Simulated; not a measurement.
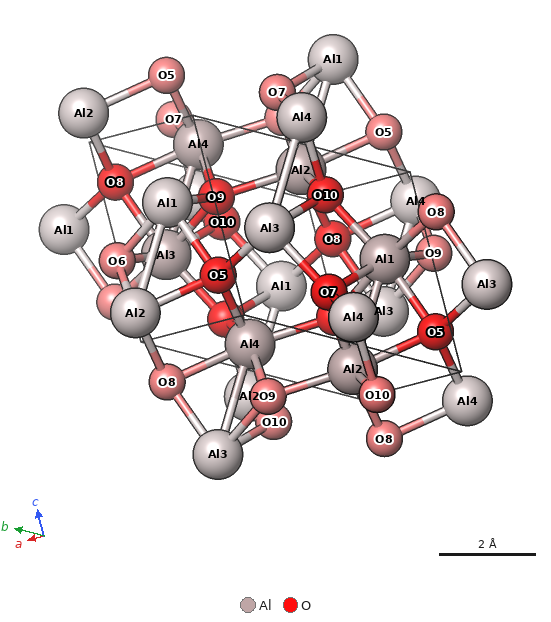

Figure 1. The input geometry (ball-and-stick view of the reduced cell, seen at an oblique angle; neighbours outside the cell are drawn fainter; atoms are numbered from 1 in the order of the input). Near neighbours in the crystal (not all of them lie inside the picture): Al has 1 Al at 2.50 Å and 6 O at 1.86 to 1.99 Å; O has 4 Al at 1.86 to 1.99 Å.

Single-point calculation, with input and output: Al₂O₃

Al₂O₃ (10 atoms in the cell), computed with DFT LDA, scalar-relativistic, plane waves, PAW, PAW set soft_1, no spin polarisation.

The structure derives from an entry of the Crystallography Open Database. Figures and captions count atoms from 1; the log counts them from 0 in places.

**Input**
```yaml
crystal:
  lattice:
    - [2.3644468718, 1.3651140379, 4.2965541833]
    - [-2.3644468718, 1.3651140379, 4.2965541833]
    - [0.0, -2.7302280758, 4.2965541833]
  atoms:
    - { symbol: Al, position: [0.8486777785, 0.8476360685, 0.8447376428] }
    - { symbol: Al, position: [0.6523742403, 0.6513146598, 0.65525961] }
    - { symbol: Al, position: [0.1513222215, 0.1523639315, 0.1552623572] }
    - { symbol: Al, position: [0.3476257597, 0.3486853402, 0.34474039] }
    - { symbol: O, position: [0.0579114847, 0.4420007959, 0.750032798] }
    - { symbol: O, position: [0.7374402657, 0.0759350805, 0.4576563512] }
    - { symbol: O, position: [0.4241056792, 0.7625269363, 0.0423906085] }
    - { symbol: O, position: [0.9420885153, 0.5579992041, 0.249967202] }
    - { symbol: O, position: [0.2625597343, 0.9240649195, 0.5423436488] }
    - { symbol: O, position: [0.5758943208, 0.2374730637, 0.9576093915] }
basis:
  ecutwfc: 520.0
kpoints:
  mp_grid: { grid: [6, 6, 6] }
hamiltonian:
  xc: lda
  pseudopotentials: { kind: paw, paw: { folder: soft_1 } }
scf:
  occupations: { method: gaussian, width: 0.05 }
output:
  forces: true
  stress: true
  eigenvalues: true
  write_density: true
  write_potential: true
  elf: true
  volumetric_format: npy
```

Hardware: 4 threads of Arm Neoverse V1, 24 GiB of memory available, shared host.

Run as:
```bash
dft run input.yaml --threads 4 --pin off --max-ram 8192MiB --backend cpu --events-out ev --progress --plain --runs-dir out
```

**The program's output**
```
Warning: [file] the record states the generating functional pbe (its physics header spells it `PBE`), which answers neither for hamiltonian.xc's functional nor for the lda family's — results may be inconsistent (PPs are generated against a specific XC)
Warning: [file] the record states the generating functional pbe (its physics header spells it `PBE`), which answers neither for hamiltonian.xc's functional nor for the lda family's — results may be inconsistent (PPs are generated against a specific XC)
Engine: dft, aarch64-unknown-linux-gnu
Pseudopotentials: kind: paw
Pseudopotential: Al, paw, valence charge 3, recommended cutoff 420 eV (normal), [file]
Pseudopotential: O, paw, valence charge 6, recommended cutoff 420 eV (normal), [file]
Functional definition: SPW92
  exchange = slater_x
  correlation = pw_c
Crystal: 10 atoms, lattice volume = 83.209 Å³
Basis set: ecut = 520 eV, 2259 PW (Γ)
Bands: 34, of which v1, the nominal top of the filled ones, is band 24 counted from 1 (23 counted from 0)
Symmetry: 2 space group operations
Space group: P-1 (ITA 2), of the structure as read, at distance tolerance 4.4e-5 Å
k-points: 112 of 216
Non-local potential: Al, projectors of the file, l = 0: 2, l = 1: 2, l = 2: 1
Non-local potential: O, projectors of the file, l = 0: 2, l = 1: 2, l = 2: 1
PAW form: soft (Blöchl's): semilocal exchange-correlation on the pseudo side does not see the compensation charge
PAW frozen core: Al, regenerated for the run's functional, and the local potential with it (the file was generated under x = pbe(κ = 0.804, μ = 0.2195149727645171), c = pbe(β = 0.06672455060314922))
PAW frozen core: O, regenerated for the run's functional, and the local potential with it (the file was generated under x = pbe(κ = 0.804, μ = 0.2195149727645171), c = pbe(β = 0.06672455060314922))
PAW one-centre angular grid: Al, 110 points (default); XC on 64 Gauss nodes
PAW one-centre angular grid: O, 110 points (default); XC on 64 Gauss nodes
Initial density: superposition of atomic densities (chi_scale 0.1, normalization cell, long waves kept (reshape's long-wave potential 0.00 eV rms))
Initial wavefunctions: pseudopotential atomic-orbital guess
Functional: x = slater, c = lda
SCF iter   1: F=—  HF=-5403.164954 eV  |F-HF|=—  |Δ(HF+E_count)|=         —  Δρ=1.22e-1  dr2=1.14e1  ethr=3.10e-3  ⟨swp⟩=7.4  Hψ=19644  notcnv=0  defer=39
preconditioner: auto → Resta (q_TF=auto, 2.489 Å⁻¹)  ε∞=3.3  [insulator: Δε(μ)=7.339 eV  Ē_g=18.553 eV  σ=0.050 eV  W_gap=1.00  n_scr=20 (ndim 8)  ℏωp=28.2 eV  f_vac=0.000  D(μ)=0.00/eV (n_scr^D=0)  ε∞_Penn≈3.3]
SCF iter   2: F=—  HF=-5399.790972 eV  |F-HF|=—  |Δ(HF+E_count)|=    3.37e0  Δρ=4.12e-2  dr2=7.11e-1  ethr=3.10e-3  ⟨swp⟩=2.9  Hψ=8611  notcnv=0  defer=414
SCF iter   3: F=—  HF=-5399.570878 eV  |F-HF|=—  |Δ(HF+E_count)|=   2.20e-1  Δρ=2.01e-2  dr2=1.95e-1  ethr=1.48e-3  ⟨swp⟩=2.0  Hψ=4043  notcnv=0  defer=414
SCF iter   4: F=—  HF=-5399.507363 eV  |F-HF|=—  |Δ(HF+E_count)|=   6.35e-2  Δρ=1.36e-3  dr2=7.92e-4  ethr=4.05e-4  ⟨swp⟩=3.0  Hψ=6093  notcnv=0  defer=414
SCF iter   5: F=—  HF=-5399.507464 eV  |F-HF|=—  |Δ(HF+E_count)|=   1.01e-4  Δρ=3.53e-4  dr2=7.69e-5  ethr=1.65e-6  ⟨swp⟩=2.5  Hψ=6137  notcnv=0  defer=414
SCF iter   6: F=—  HF=-5399.507458 eV  |F-HF|=—  |Δ(HF+E_count)|=   6.12e-6  Δρ=2.42e-4  dr2=3.34e-5  ethr=1.60e-7  ⟨swp⟩=2.0  Hψ=6326  notcnv=0  defer=414
SCF iter   7: F=—  HF=-5399.507451 eV  |F-HF|=—  |Δ(HF+E_count)|=   7.20e-6  Δρ=7.73e-5  dr2=3.61e-6  ethr=6.96e-8  ⟨swp⟩=2.6  Hψ=5189  notcnv=0  defer=414
SCF iter   8: F=—  HF=-5399.507450 eV  |F-HF|=—  |Δ(HF+E_count)|=   6.75e-7  Δρ=1.80e-5  dr2=1.93e-7  ethr=7.52e-9  ⟨swp⟩=2.5  Hψ=5358  notcnv=0  defer=414
SCF iter   9: F=-5399.507450 eV  HF=-5399.507450 eV  |F-HF|=1.68e-9  |Δ(HF+E_count)|=   3.68e-8  Δρ=2.15e-6  dr2=2.70e-9  ethr=2.08e-10  ⟨swp⟩=16.6  Hψ=27125  notcnv=0
SCF 1 converged in 9 iterations: F = -5399.507450 eV  dr2 = 2.70e-9
  greatest PAW one-centre occupation: 0.852 electrons in one spin orbital (limit 2), on the O atom at site 9 (counted from 0), in its partial waves of l = 0
```

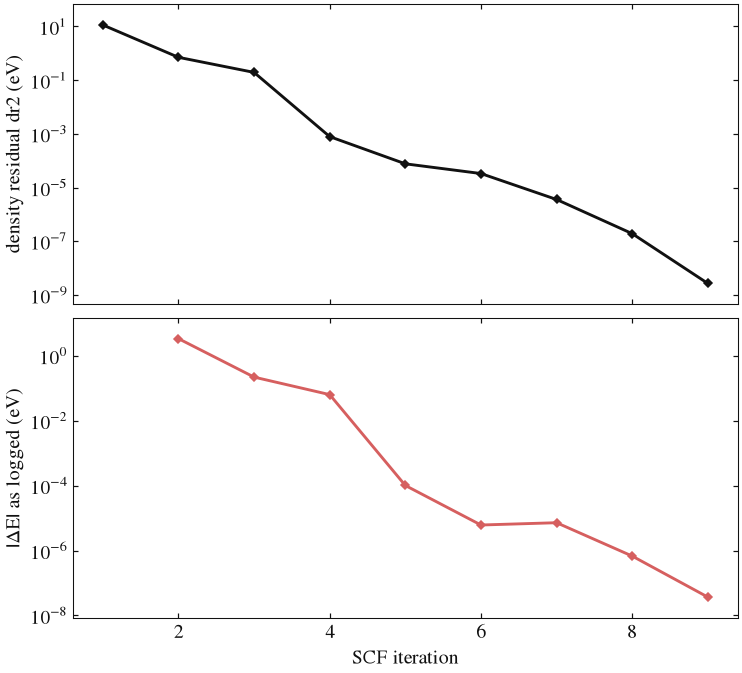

Figure 2. Convergence of the self-consistent field: density residual dr2 and size of the energy change against the SCF iteration. The residual falls at every step.

```
SCF converged after 9 iterations
Free energy (F): -5399.507450 eV
Harris-Foulkes:  -5399.507450 eV  (|F-HF|=1.68e-9)
Internal energy: -5399.507450 eV  (E = F + TS)
E sigma→0 (E₀):  -5399.507450 eV
Fermi energy:    10.922032 eV
--- Per-component energies (eV) ---
  E_band       = 58.905823
  E_kinetic    = 1137.619828
  E_local      = -1943.724231  (includes V_loc(G=0)·N_el)
  E_nonlocal   = 368.094730
  E_hartree    = 731.356162
  E_xc         = -584.454423
  E_vxc        = -677.323375  (∫ρ·V_xc dr)
  E_paw        = -2696.927598  (= ΣΔE_a)
  E_vpaw       = -288.474253  (= ΣTr[D̂ρ^β])
  E_aug_tail   = 0.001307  (compensation charges beyond the density's cutoff)
  E_ewald      = -2412.277620
  E_core_change = 0.804395  (= ΣΔE_core)
  E_smearing   = -0.000000  (= −TS)
  E_closure    = -0.000000  (closes the sum)
  Σ components = -5399.507450   (vs F -5399.507450, Δ=0.00e0)
--- Forces (eV/Å), atoms counted from 1 ---
  atom   1  Al    -0.01615111    -0.21381599     1.33228168
  atom   2  Al    -0.01751888     0.21283604    -1.33234099
  atom   3  Al     0.01615111     0.21381599    -1.33228168
  atom   4  Al     0.01751888    -0.21283604     1.33234099
  atom   5  O     -0.17306186     0.00171413     0.00253007
  atom   6  O      0.52519773     0.30907859    -0.83476384
  atom   7  O      0.52450793    -0.30694395     0.83229173
  atom   8  O      0.17306186    -0.00171413    -0.00253007
  atom   9  O     -0.52519773    -0.30907859     0.83476384
  atom  10  O     -0.52450793     0.30694395    -0.83229173
  max |Σ_I F_I| component: 0.00e0 eV/Å
--- Stress (GPa, compression-positive) ---
       -4.386117       0.002770       0.004931
        0.002770       1.087596      -0.633586
        0.004931      -0.633586       5.092423
  P = ⅓ Tr σ = 0.5980 GPa (5.980 kbar)
--- Band table (eV; the first three rows and the last of 112) ---
  k-point 0: bands = ["-11.5935", "-9.0821", "-8.8518", "-8.7006", "-8.4677", "-8.4287", "0.5150", "1.4630", "1.8753", "1.8784", "2.9334", "2.9575", "3.2533", "4.2047", "4.6627", "5.9984", "6.0235", "6.1506", "6.4504", "6.9125", "7.3302", "7.4409", "7.4751", "7.7920", "14.0521", "16.6808", "18.4026", "18.6573", "19.2793", "19.6725", "19.9615", "20.0294", "20.2958", "21.1092"]
  k-point 1: bands = ["-11.4421", "-9.1824", "-8.8780", "-8.7819", "-8.5426", "-8.4363", "0.6580", "1.2510", "1.7080", "2.4524", "2.5094", "2.9668", "4.0882", "4.6720", "4.9012", "5.6204", "5.9250", "6.1542", "6.2071", "6.8220", "6.8868", "7.2505", "7.4316", "7.6858", "14.6585", "17.2138", "17.9563", "18.5042", "19.2035", "19.4301", "19.9255", "20.1596", "20.5317", "20.6786"]
  k-point 2: bands = ["-11.0102", "-9.6758", "-8.9001", "-8.7545", "-8.7025", "-8.4954", "0.8617", "1.3262", "1.5135", "2.3255", "3.2850", "3.5883", "4.4012", "5.0109", "5.1968", "5.5818", "5.6245", "5.7429", "6.0181", "6.2089", "6.7053", "6.9792", "7.3566", "7.4991", "15.9267", "17.5217", "17.8794", "18.1771", "18.6041", "19.4890", "19.6196", "19.8210", "20.1972", "20.6867"]
  k-point 111: bands = ["-10.5388", "-10.5387", "-8.6990", "-8.6990", "-8.5616", "-8.5615", "1.7883", "1.7883", "2.8512", "2.8514", "3.1122", "3.1127", "3.4892", "3.4894", "5.2409", "5.2412", "5.4086", "5.4089", "5.6710", "5.6710", "7.1513", "7.1514", "7.2943", "7.2944", "16.3796", "16.3796", "18.7708", "18.7714", "19.7384", "19.7404", "20.3333", "20.3344", "20.4629", "20.4632"]
```

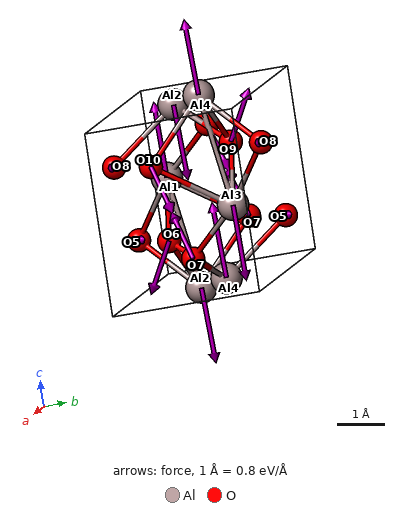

Figure 3. Forces on the atoms as pink arrows (ball-and-stick view of the reduced cell, seen slightly off an axis; atoms are numbered from 1 in the order of the input). The largest act on all 4 Al atoms (1.35 eV/Å); O6, O7, O9, O10 (1.03 eV/Å). The geometry is not a stationary point of this energy.

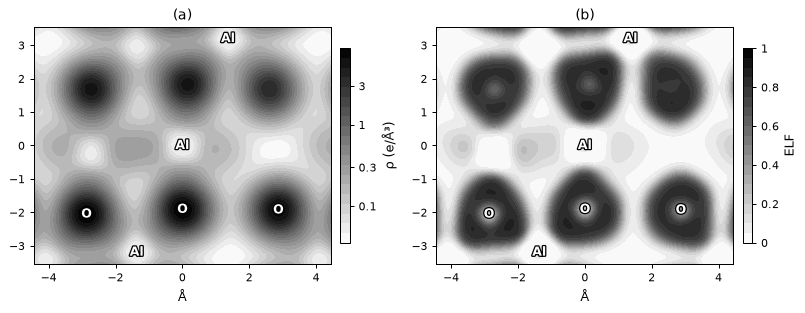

Figure 4. (a) valence pseudo-density; (b) ELF on the (011) plane of the conventional cell. The section cuts through Al and O sites. Al–O (1.87 Å): the density is about 0.62 e/Å³ at the midpoint; the ELF is about 0.80 at the midpoint. Al–O (1.92 Å): the density is about 0.58 e/Å³ at the midpoint; the ELF is about 0.75 at the midpoint. Away from the nuclei the density in this plane falls to 0.04 e/Å³ at its lowest. The fields are those of the smooth PAW valence density.

**Summary**

- outcome: converged
- space group (tolerance 0.01 Å): C2/c (15)
- electrons treated: 48
- free energy: −5399.5075 eV
- Fermi energy: 10.922 eV
- gap on the k-point mesh: 6.26 eV
- pressure: 0.60 GPa
- largest force (length of the vector): 1.349 eV/Å
- wall time: 9.3 s (CPU time 36 s)
- peak memory: 0.6 GiB

Warnings of the run: the PAW datasets were made with another functional.
